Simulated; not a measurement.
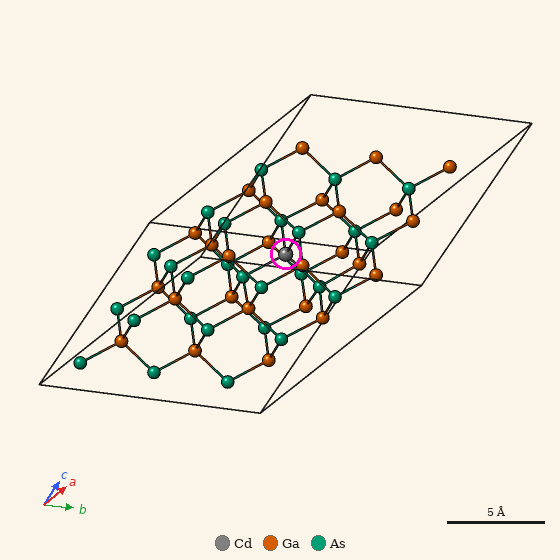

A ball-and-stick picture of a crystal structure, seen from a general direction. The frame is the supercell; atoms at its boundary are shown with their periodic copies. The host is GaAs, in a cell of 54 sites, and the cell is neutral. A ring marks the defect's site.

Q: Spot the defect.

A: Cadmium on a gallium site (a substitutional impurity). It is bonded to four As in a tetrahedral arrangement at about 2.5 Å.

Level of theory: DFT LDA, scalar-relativistic, plane waves, PAW. Settings were cutoff 420 eV, Brillouin-zone sampling on a 2×2×2 mesh, Gaussian smearing of 0.02 eV, collinear spins.

Q: Does the calculation give a net moment?

A: No net moment in this solution; with an odd number of electrons that comes from partly filled bands.

The atoms were relaxed in the host's cell with DFT LDA, scalar-relativistic, plane waves, PAW.

The LDA relaxation behind this (54 atoms in its input) took 24 min of wall time on 8 threads of Intel Xeon at 2.5 GHz (Skylake/Cascade Lake), with a peak memory of 15 GiB. The machine was shared, so the time is rough. The program was a development build.
